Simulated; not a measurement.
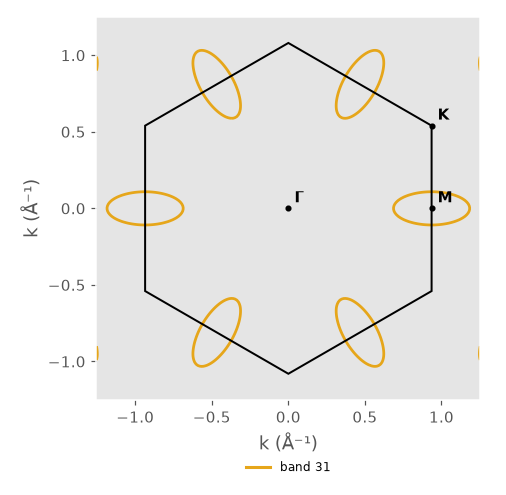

Constant-energy contours of a single layer of Y2CI2 (space group of the slab cell P-3m1), 0.20 eV above the conduction-band minimum (one colour a band).

The calculation used an electronic-structure code, DFT PBE, scalar-relativistic, plane waves, PAW; levels and slopes on a dense k mesh at the converged density. No spin polarisation. The levels come from a k mesh of 54×54×1 points. The geometry was not relaxed. The cell comes from a database of computed structures, not from a measurement.

Masses come from a second pass at points close to the extrema; at the energies drawn a band may no longer be parabolic.

Q: Describe the band extrema that these surfaces surround.

A: Band 31 forms the conduction edge. Within this energy: three equivalent minima at M, principal masses 0.19 and 1.15 mₑ.

Spin-orbit coupling, left out here, can change the gap, its kind, the place of the band edges and the masses, since the compound holds Y and I.

Cost: 82 s on 2 threads of Arm Neoverse V1 (shared host), peak memory 1.3 GiB.
